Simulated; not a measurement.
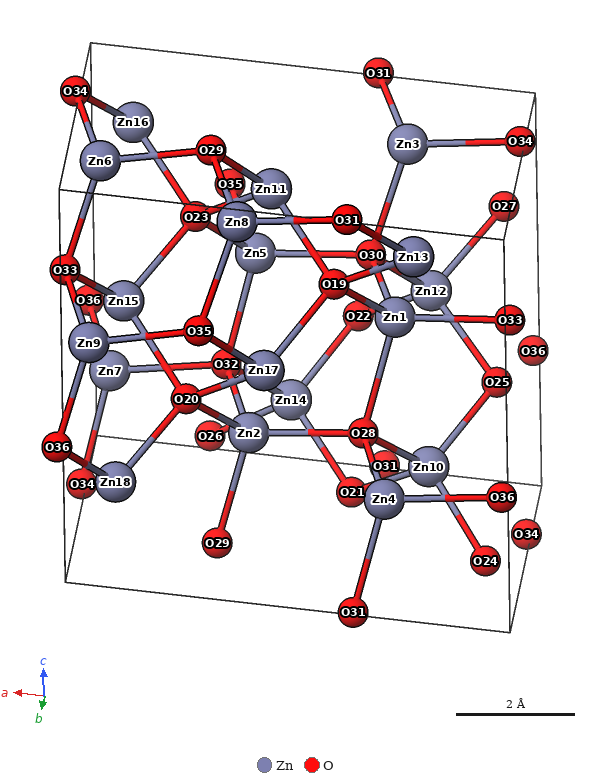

Fig. 1: The structure as given in the input (ball-and-stick view of the cell of the calculation, seen at an oblique angle; atoms are numbered from 1 in the order of the input).

# Run report: ZnO, geometry relaxation (part 1 of 3)

ZnO (P1, 36 atoms in the cell), computed with DFT PBE, scalar-relativistic, plane waves, PAW, no spin polarisation.

The structure derives from a Materials Project entry. It belongs to a series of runs on one base structure; here: the perfect supercell shaken and relaxed. Figures and captions count atoms from 1; the log counts them from 0 in places.

## Input
```yaml
crystal:
  lattice:
    - [1.0e-10, 5.6800657899, 5.2931776442]
    - [-4.9190812692, -2.8400328949, 5.2931776442]
    - [4.9190812692, -2.840032895, 5.2931776442]
  atoms:
    - { symbol: Zn, position: [0.2774139765, 0.6111718618, 0.6225670263] }
    - { symbol: Zn, position: [0.6110821281, 0.6088590806, 0.2850988718] }
    - { symbol: Zn, position: [0.2675409544, 0.2837983385, 0.9419858111] }
    - { symbol: Zn, position: [0.2820461852, 0.9524188013, 0.2861191808] }
    - { symbol: Zn, position: [0.6154207733, 0.2696716631, 0.6146110556] }
    - { symbol: Zn, position: [0.9348032099, 0.6206023209, 0.9398312418] }
    - { symbol: Zn, position: [0.9479135128, 0.2701789547, 0.2730461496] }
    - { symbol: Zn, position: [0.6045726021, 0.9429689937, 0.9471711489] }
    - { symbol: Zn, position: [0.9417487245, 0.9526818103, 0.6004026495] }
    - { symbol: Zn, position: [0.2109350673, 0.5588337363, 0.231050933] }
    - { symbol: Zn, position: [0.5549497024, 0.5628163475, 0.8955016383] }
    - { symbol: Zn, position: [0.2244443244, 0.2214975994, 0.5513933089] }
    - { symbol: Zn, position: [0.2125402312, 0.8860261518, 0.887201355] }
    - { symbol: Zn, position: [0.5436388046, 0.2215647897, 0.2322313744] }
    - { symbol: Zn, position: [0.891988908, 0.5573422339, 0.5650171931] }
    - { symbol: Zn, position: [0.8903153178, 0.213949723, 0.8913817117] }
    - { symbol: Zn, position: [0.5531230098, 0.891258124, 0.5560588604] }
    - { symbol: Zn, position: [0.8919197441, 0.8868218471, 0.2270746313] }
    - { symbol: O, position: [0.4042591025, 0.7363973021, 0.7368972652] }
    - { symbol: O, position: [0.7410744922, 0.7400168325, 0.4034513876] }
    - { symbol: O, position: [0.3978742914, 0.3990381235, 0.0821705547] }
    - { symbol: O, position: [0.401958638, 0.0640874141, 0.4052877925] }
    - { symbol: O, position: [0.7399110343, 0.393403324, 0.7380406181] }
    - { symbol: O, position: [0.072889601, 0.7378527957, 0.0754761489] }
    - { symbol: O, position: [0.0664307503, 0.4032853249, 0.4062165778] }
    - { symbol: O, position: [0.7396770789, 0.0696387656, 0.0588548844] }
    - { symbol: O, position: [0.0691368047, 0.0744733048, 0.7306833069] }
    - { symbol: O, position: [0.348439271, 0.6761161202, 0.3423555027] }
    - { symbol: O, position: [0.6814789402, 0.6717092448, 0.0185405797] }
    - { symbol: O, position: [0.3493161346, 0.3581557156, 0.6775299387] }
    - { symbol: O, position: [0.3510671638, 0.0222662686, 0.0150332844] }
    - { symbol: O, position: [0.6789050531, 0.3575957884, 0.3568528584] }
    - { symbol: O, position: [0.0132900802, 0.6873212993, 0.6772964071] }
    - { symbol: O, position: [0.0085411374, 0.3600061265, 0.0104750798] }
    - { symbol: O, position: [0.6893850382, 0.0191485091, 0.6875099842] }
    - { symbol: O, position: [0.0130078553, 0.0156335029, 0.348790654] }
basis:
  ecutwfc: 420
  xc_grid: 2
kpoints:
  mp_grid: { grid: [2, 2, 2], shift: [0.5, 0.5, 0.5] }
hamiltonian:
  xc: pbe
scf:
  occupations: { method: gaussian, width: 0.02 }
output:
  forces: true
  stress: false
  eigenvalues: true
relax:
  adjacent_minimum: "off"
  f_tol: 0.03
  max_steps: 25
```

Machine: 8 threads of Arm Neoverse V1, 24 GiB of memory available, shared host.

Run as:
```bash
dft run input.yaml --threads 8 --pin off --max-ram 16384MiB --backend cpu --events-out ev --progress --plain --runs-dir out
```

## The program's output
```
Engine: dft, aarch64-unknown-linux-gnu
Pseudopotentials: kind: paw
Pseudopotential: Zn, paw, valence charge 12, recommended cutoff 420 eV (normal), Zn.paw
Pseudopotential: O, paw, valence charge 6, recommended cutoff 420 eV (normal), O.paw
Functional definition: PBE
  parameter kappa = 0.804
  parameter beta = 0.06672455060314922
  exchange = pbe_x(kappa = kappa, mu = beta*pi^2/3)
  correlation = pbe_c(beta = beta)
Crystal: 36 atoms, lattice volume = 443.685 Å³
Basis set: ecut = 420 eV, 8645 PW (Γ), exchange–correlation on 108×108×108 points (8 copies of the dense FFT grid, shifted against one another)
Bands: 198, of which v1, the nominal top of the filled ones, is band 162 counted from 1 (161 counted from 0)
Symmetry: 1 space group operations
Space group: P1 (ITA 1), of the structure as read, at distance tolerance 7.6e-5 Å
k-points: 4 of 8 (time reversal used)
Non-local potential: Zn, projectors of the file, l = 0: 2, l = 1: 2, l = 2: 3, l = 3: 1
Non-local potential: O, projectors of the file, l = 0: 2, l = 1: 2, l = 2: 1
PAW form: soft (Blöchl's): semilocal exchange-correlation on the pseudo side does not see the compensation charge
PAW one-centre angular grid: Zn, 590 points (default); XC on 64 Gauss nodes
PAW one-centre angular grid: O, 110 points (default); XC on 64 Gauss nodes
Initial density: superposition of atomic densities (neutral atoms: chi_scale 0, normalization atom), corrected by the library's trained network
Initial wavefunctions: pseudopotential atomic-orbital guess
Functional: x = pbe(κ = 0.804, μ = 0.2195149727645171), c = pbe(β = 0.06672455060314922)
SCF iter   1: F=—  HF=-69962.205965 eV  |F-HF|=—  |Δ(HF+E_count)|=         —  Δρ=8.74e-4  dr2=3.16e-3  ethr=1.77e-3  ⟨swp⟩=6.0  Hψ=2809  notcnv=0  defer=3
preconditioner: auto → Resta (q_TF=auto, 2.589 Å⁻¹)  ε∞=7.5  [insulator: Δε(μ)=1.921 eV  Ē_g=12.403 eV  σ=0.020 eV  W_gap=1.00  n_scr=130 (ndim 8)  ℏωp=31.7 eV  f_vac=0.041  D(μ)=0.00/eV (n_scr^D=0)  ε∞_Penn≈7.5]
SCF iter   2: F=—  HF=-69962.220393 eV  |F-HF|=—  |Δ(HF+E_count)|=   1.44e-2  Δρ=5.19e-4  dr2=9.21e-4  ethr=9.75e-7  ⟨swp⟩=3.0  Hψ=2002  notcnv=0  defer=121
SCF iter   3: F=—  HF=-69962.221009 eV  |F-HF|=—  |Δ(HF+E_count)|=   6.17e-4  Δρ=2.88e-4  dr2=4.47e-4  ethr=2.84e-7  ⟨swp⟩=2.0  Hψ=1236  notcnv=0  defer=121
SCF iter   4: F=—  HF=-69962.221275 eV  |F-HF|=—  |Δ(HF+E_count)|=   2.66e-4  Δρ=9.50e-5  dr2=6.51e-5  ethr=1.38e-7  ⟨swp⟩=2.0  Hψ=1247  notcnv=0  defer=121
iter 5 did not close the SCF: its close was put off for the readings that it lacked (scf_convergence_deferred on its scf_iter line)
SCF iter   5: F=-69962.221268 eV  HF=-69962.221273 eV  |F-HF|=5.72e-6  |Δ(HF+E_count)|=   1.61e-6  Δρ=4.82e-5  dr2=1.33e-5  ethr=2.01e-8  ⟨swp⟩=2.2  Hψ=1316  notcnv=0  defer=121
SCF iter   6: F=-69962.221272 eV  HF=-69962.221274 eV  |F-HF|=1.59e-6  |Δ(HF+E_count)|=   5.19e-7  Δρ=2.60e-5  dr2=4.42e-6  ethr=4.10e-9  ⟨swp⟩=8.0  Hψ=4147  notcnv=0
SCF 1 converged in 6 iterations: F = -69962.221272 eV  dr2 = 4.42e-6
  greatest PAW one-centre occupation: 0.988 electrons in one spin orbital (limit 2), on the Zn atom at site 13 (counted from 0), in its partial waves of l = 2
relax step   1: F+E_penalty+E_count = -69962.22127239 eV  Δ(F+E_penalty+E_count) = +0.000e0 eV  max|allowed force component| = 2.005e0 eV/Å  Δτ_max = 0.0000 Å  (6 SCF iters, dr2 threshold 2.25e-5 eV, accepted)
Initial density: handed on by an earlier stage of this run
Initial wavefunctions: those handed on with the density
iter 1 solved again at ethr=2.47e-5 eV; its pass at ethr=3.10e-3 eV (dr2=7.99e-2 eV) is discarded
SCF iter   1: F=—  HF=-69962.874041 eV  |F-HF|=—  |Δ(HF+E_count)|=         —  Δρ=6.62e-3  dr2=8.18e-2  ethr=2.47e-5  ⟨swp⟩=2.0  Hψ=2357  notcnv=0  defer=121
preconditioner: auto → Resta (q_TF=auto, 2.589 Å⁻¹)  ε∞=7.5  [insulator: Δε(μ)=1.971 eV  Ē_g=12.420 eV  σ=0.020 eV  W_gap=1.00  n_scr=130 (ndim 8)  ℏωp=31.7 eV  f_vac=0.041  D(μ)=0.00/eV (n_scr^D=0)  ε∞_Penn≈7.5]
SCF iter   2: F=—  HF=-69962.847319 eV  |F-HF|=—  |Δ(HF+E_count)|=   2.67e-2  Δρ=3.27e-3  dr2=2.02e-2  ethr=2.47e-5  ⟨swp⟩=3.0  Hψ=1270  notcnv=0  defer=121
SCF iter   3: F=—  HF=-69962.841431 eV  |F-HF|=—  |Δ(HF+E_count)|=   5.89e-3  Δρ=7.96e-4  dr2=2.25e-3  ethr=6.23e-6  ⟨swp⟩=2.0  Hψ=1270  notcnv=0  defer=121
SCF iter   4: F=—  HF=-69962.840852 eV  |F-HF|=—  |Δ(HF+E_count)|=   5.78e-4  Δρ=2.67e-4  dr2=4.76e-4  ethr=6.95e-7  ⟨swp⟩=2.0  Hψ=1319  notcnv=0  defer=121
SCF iter   5: F=—  HF=-69962.840885 eV  |F-HF|=—  |Δ(HF+E_count)|=   3.24e-5  Δρ=1.37e-4  dr2=1.14e-4  ethr=1.47e-7  ⟨swp⟩=2.0  Hψ=1246  notcnv=0  defer=121
SCF iter   6: F=-69962.840857 eV  HF=-69962.840870 eV  |F-HF|=1.32e-5  |Δ(HF+E_count)|=   1.43e-5  Δρ=7.36e-5  dr2=2.41e-5  ethr=3.09e-8  ⟨swp⟩=9.0  Hψ=3831  notcnv=0
SCF 2 converged in 6 iterations: F = -69962.840857 eV  dr2 = 2.41e-5
  greatest PAW one-centre occupation: 0.987 electrons in one spin orbital (limit 2), on the Zn atom at site 0 (counted from 0), in its partial waves of l = 2
relax step   2: F+E_penalty+E_count = -69962.84085702 eV  Δ(F+E_penalty+E_count) = -6.196e-1 eV  max|allowed force component| = 1.232e0 eV/Å  Δτ_max = 0.0557 Å  (6 SCF iters, dr2 threshold 1.00e-4 eV, accepted)
SCF iter   1: F=—  HF=-69963.377542 eV  |F-HF|=—  |Δ(HF+E_count)|=         —  Δρ=1.16e-2  dr2=2.71e-1  ethr=5.35e-4  ⟨swp⟩=4.0  Hψ=1958  notcnv=0  defer=116
preconditioner: auto → Resta (q_TF=auto, 2.589 Å⁻¹)  ε∞=7.5  [insulator: Δε(μ)=1.988 eV  Ē_g=12.432 eV  σ=0.020 eV  W_gap=1.00  n_scr=130 (ndim 8)  ℏωp=31.7 eV  f_vac=0.041  D(μ)=0.00/eV (n_scr^D=0)  ε∞_Penn≈7.5]
SCF iter   2: F=—  HF=-69963.274858 eV  |F-HF|=—  |Δ(HF+E_count)|=   1.03e-1  Δρ=5.55e-3  dr2=6.35e-2  ethr=8.36e-5  ⟨swp⟩=3.0  Hψ=1444  notcnv=0  defer=121
SCF iter   3: F=—  HF=-69963.253694 eV  |F-HF|=—  |Δ(HF+E_count)|=   2.12e-2  Δρ=1.19e-3  dr2=4.63e-3  ethr=1.96e-5  ⟨swp⟩=2.0  Hψ=1270  notcnv=0  defer=121
SCF iter   4: F=—  HF=-69963.252501 eV  |F-HF|=—  |Δ(HF+E_count)|=   1.19e-3  Δρ=4.21e-4  dr2=9.49e-4  ethr=1.43e-6  ⟨swp⟩=2.0  Hψ=1290  notcnv=0  defer=121
SCF iter   5: F=—  HF=-69963.252699 eV  |F-HF|=—  |Δ(HF+E_count)|=   1.98e-4  Δρ=1.79e-4  dr2=2.28e-4  ethr=2.93e-7  ⟨swp⟩=2.0  Hψ=1243  notcnv=0  defer=121
SCF iter   6: F=—  HF=-69963.252696 eV  |F-HF|=—  |Δ(HF+E_count)|=   2.42e-6  Δρ=1.30e-4  dr2=7.48e-5  ethr=2.93e-8  ⟨swp⟩=9.2  Hψ=4259  notcnv=0
SCF iter   7: F=-69963.252685 eV  HF=-69963.252685 eV  |F-HF|=1.51e-7  |Δ(HF+E_count)|=   1.17e-5  Δρ=2.30e-5  dr2=3.45e-6  ethr=2.31e-8  ⟨swp⟩=6.0  Hψ=3129  notcnv=0
SCF 3 converged in 7 iterations: F = -69963.252685 eV  dr2 = 3.45e-6
  greatest PAW one-centre occupation: 0.987 electrons in one spin orbital (limit 2), on the Zn atom at site 17 (counted from 0), in its partial waves of l = 2
relax step   3: F+E_penalty+E_count = -69963.25268489 eV  Δ(F+E_penalty+E_count) = -4.118e-1 eV  max|allowed force component| = 2.107e-2 eV/Å  Δτ_max = 0.0758 Å  (7 SCF iters, dr2 threshold 9.49e-5 eV, accepted)
iter 1 solved again at ethr=1.07e-9 eV; its pass at ethr=3.10e-3 eV (dr2=3.47e-6 eV) is discarded
SCF iter   1: F=—  HF=-69963.252718 eV  |F-HF|=—  |Δ(HF+E_count)|=         —  Δρ=2.32e-5  dr2=3.47e-6  ethr=1.07e-9  ⟨swp⟩=1.0  Hψ=1856  notcnv=0
preconditioner: auto → Resta (q_TF=auto, 2.589 Å⁻¹)  ε∞=7.5  [insulator: Δε(μ)=1.982 eV  Ē_g=12.414 eV  σ=0.020 eV  W_gap=1.00  n_scr=130 (ndim 8)  ℏωp=31.7 eV  f_vac=0.041  D(μ)=0.00/eV (n_scr^D=0)  ε∞_Penn≈7.5]
SCF iter   2: F=—  HF=-69963.252685 eV  |F-HF|=—  |Δ(HF+E_count)|=   3.25e-5  Δρ=1.51e-5  dr2=1.81e-6  ethr=1.07e-9  ⟨swp⟩=2.0  Hψ=1319  notcnv=0
SCF iter   3: F=—  HF=-69963.252686 eV  |F-HF|=—  |Δ(HF+E_count)|=   6.80e-7  Δρ=1.29e-5  dr2=7.96e-7  ethr=5.59e-10  ⟨swp⟩=2.0  Hψ=1269  notcnv=0
SCF iter   4: F=-69963.252686 eV  HF=-69963.252686 eV  |F-HF|=1.31e-9  |Δ(HF+E_count)|=   2.97e-8  Δρ=3.33e-6  dr2=4.68e-8  ethr=3.09e-11  ⟨swp⟩=4.2  Hψ=3499  notcnv=0
SCF 4 converged in 4 iterations: F = -69963.252686 eV  dr2 = 4.68e-8
relax step   4: F+E_penalty+E_count = -69963.25268591 eV  Δ(F+E_penalty+E_count) = -1.023e-6 eV  max|allowed force component| = 2.082e-2 eV/Å  Δτ_max = 0.0000 Å  (4 SCF iters, accepted)
```

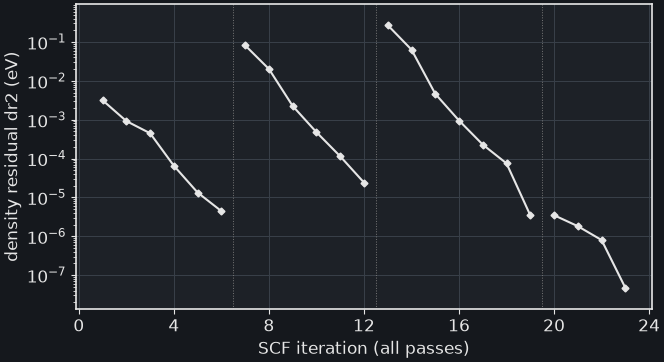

Fig. 2: Convergence of the self-consistent field: density residual dr2 against the SCF iteration. The dotted lines part the SCF passes of the relaxation: geometry steps, rejected trials and re-solves on a re-selected basis. The passes take 6, 6, 7 and 4 iterations.

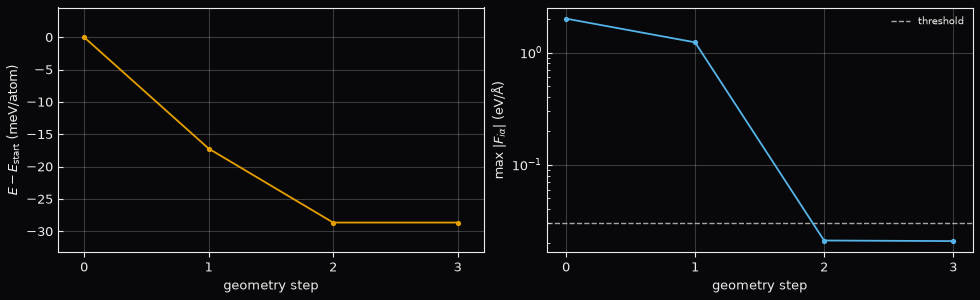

Fig. 3: Progress of the relaxation, step by step (the first geometry is step 0 here and step 1 in the log).

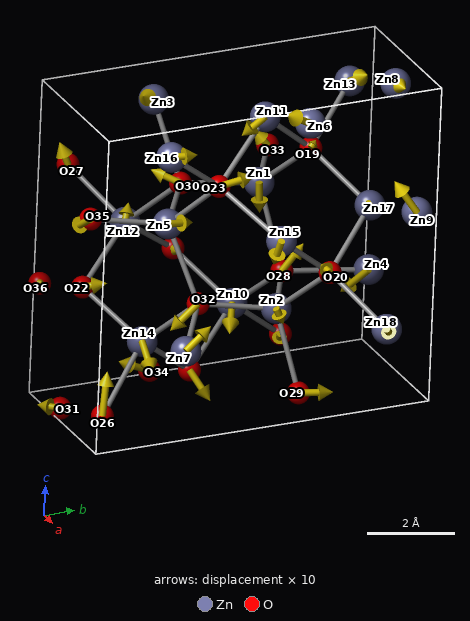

Fig. 4: The starting structure with the displacements as yellow arrows, magnified 10 times (ball-and-stick view of the cell of the calculation, seen slightly off an axis). The energy falls by 28.7 meV per atom in 3 geometry steps. Largest force component: 2 eV/Å at the start, 0.021 eV/Å at the end. The largest moves, 0.10 Å, are those of Zn4 and O26. Largest moves by element: O 0.10 Å, Zn 0.10 Å. The cell stays as it was. Among the contacts that change: Zn14–O26 2.152 → 1.999 Å, Zn4–O22 1.857 → 2.003 Å, Zn13–O31 2.132 → 2.006 Å, Zn11–O23 2.118 → 1.999 Å. Among the angles that change: Zn2–O28–Zn10 115.5° → 108.7°, Zn8–O35–Zn9 117.0° → 110.5°, O25–Zn7–O32 102.1° → 108.6°. The space group (tolerance 0.01 Å) goes from P1 (No. 1) to P6_3mc (No. 186). (Atoms are counted from 1 in the order of the input.)

```
SCF converged after 4 iterations
Free energy (F): -69963.252686 eV
Harris-Foulkes:  -69963.252686 eV  (|F-HF|=1.31e-9)
Internal energy: -69963.252686 eV  (E = F + TS)
E sigma→0 (E₀):  -69963.252686 eV
Fermi energy:    7.592317 eV
--- Per-component energies (eV) ---
  E_band       = 458.339532
  E_kinetic    = 5490.322094
  E_local      = -36502.974885  (includes V_loc(G=0)·N_el)
  E_nonlocal   = 12017.352966
  E_hartree    = 14986.952075
  E_xc         = -3773.726718
  E_vxc        = -2600.691546  (∫ρ·V_xc dr)
  E_paw        = -35826.157935  (= ΣΔE_a)
  E_vpaw       = -7919.622117  (= ΣTr[D̂ρ^β])
  E_aug_tail   = 0.037438  (compensation charges beyond the density's cutoff)
  E_ewald      = -26355.057721
  E_smearing   = -0.000000  (= −TS)
  E_closure    = -0.000000  (closes the sum)
  Σ components = -69963.252686   (vs F -69963.252686, Δ=0.00e0)
```

Run time: the PBE relaxation behind this (36 atoms in its input) needed 43 s of wall time on 8 threads of Arm Neoverse V1. The machine was shared with other jobs. The program was a development build.
